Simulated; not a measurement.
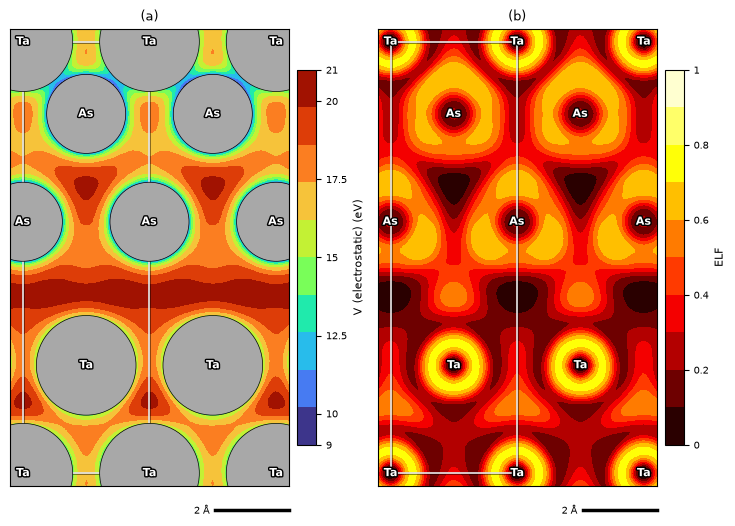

Figure. TaAs. (a) electrostatic potential energy of an electron; (b) electron localisation function on the (100) plane of the conventional cell. Grey discs cover the atomic cores in the potential map.

Space group I4₁md; a structure from a database of computed crystals, not necessarily the ambient phase; computed pressure about −8 GPa in this cell.

Method: Kohn-Sham DFT of a periodic cell, LDA, built-in PAW.

Core electrons are frozen (PAW), and the valence fields are smoothed inside the atomic spheres.

**What does the map show?**

The section cuts through Ta and As sites.
Ta–As (2.61 Å): the ELF is about 0.40 at the midpoint.
The features right at Ta lie inside the PAW spheres, where the map follows smoothed inner orbitals and isn't to be read closely.
Outside the cores the potential energy rises away from the atoms and is highest about 2.1 Å from the nearest atoms; its zero is arbitrary.

**Metal or insulator at this level of theory?**

It is metallic or semimetallic at this level of theory: no gap opens.

Timing: a run of the LDA band structure behind this (4 atoms in its input) took 44 s of wall time on one thread of Intel Xeon at 2.3 GHz, with a peak memory of 0.55 GiB. The host was shared with other jobs. The program was a development build.
